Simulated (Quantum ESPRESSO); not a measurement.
# Which band structure is which?

BAs and AlAs in one structure type (F4̄3m), both calculated in Quantum ESPRESSO with the PBE functional. They differ in one element alone, B and Al, which stand in one column of the periodic table. Each panel has its zero at its own valence-band top.

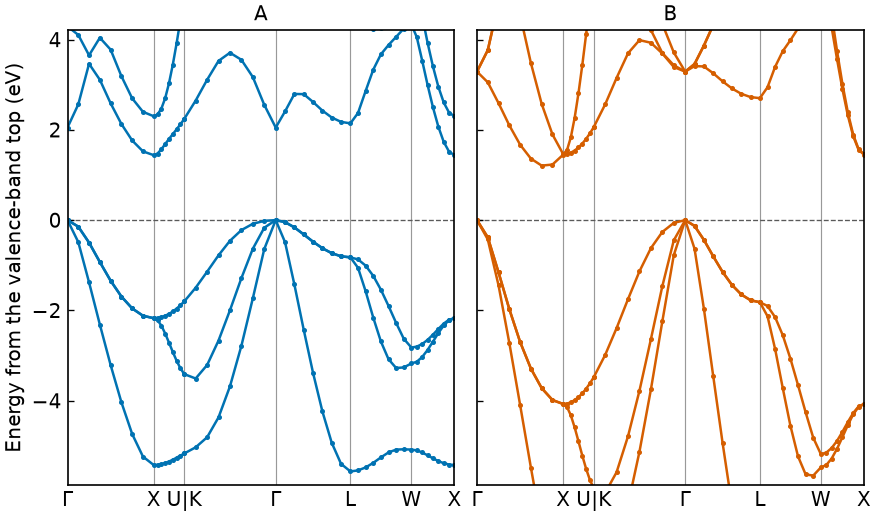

**Which panel shows which compound? The gap rises down the column in these runs.**

A is AlAs and B is BAs.

| compound | a (Å) | gap on the path (eV) | kind | valence top | conduction bottom |
| --- | --- | --- | --- | --- | --- |
| BAs | 4.78 | 1.21 | indirect | Γ | between X and Γ (about 25 % of the way from X) |
| AlAs | 5.66 | 1.44 | indirect | Γ | X |

Both gaps are indirect on this path. Spin–orbit coupling is left out, which matters most for the heaviest of them.

Wall times in the study that this comes from, which may hold more runs than are used here (Quantum ESPRESSO's pw.x, PBE, 2 atoms, cutoff 100 Ry), all on 4 MPI ranks of Arm Neoverse V1, shared host:

| run | formula | k-mesh | wall time |
| --- | --- | --- | --- |
| SCF | BAs | 8×8×8 | 11 s |
| bands at fixed density | BAs | – | 4.1 s |
| SCF | AlAs | 6×6×6 | 8.3 s |
| bands at fixed density | AlAs | – | 7 s |

Each time is that of one step. Some steps read the files of earlier runs, which need not all be listed here.

[This study's Quantum ESPRESSO runs used version 7.5.]
